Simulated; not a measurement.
# Atomic motion in the optical modes of SrAlGeH

SrAlGeH in the trigonal space group P3m1. Drawn is one of the zone-centre modes. The arrows give direction and relative size of each atom's displacement. Modes computed with LDA by linear response on a 2 × 2 × 2 mesh of wavevectors, at the computed lattice constants.

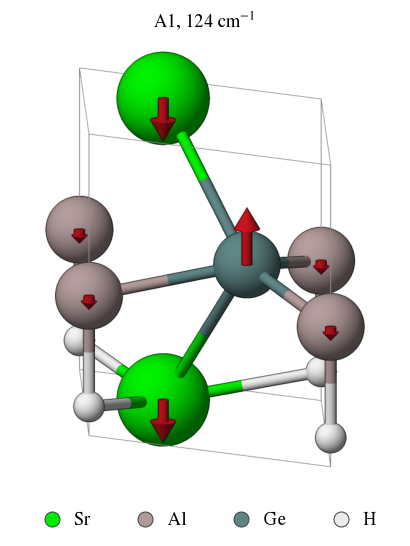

The A1 mode at 124 cm⁻¹: the H atom stays at rest and the Sr atom, the Al atom and the Ge atom move. It absorbs infrared light.

The run says nothing on whether this crystal structure is the stable one.

The run (DFPT phonons, LDA, SrAlGeH, 4 atoms, k-mesh 10×10×8, cutoff 420 eV, q-mesh 2×2×2) took 4.7 min on 4 threads of Arm Neoverse V2, shared host.
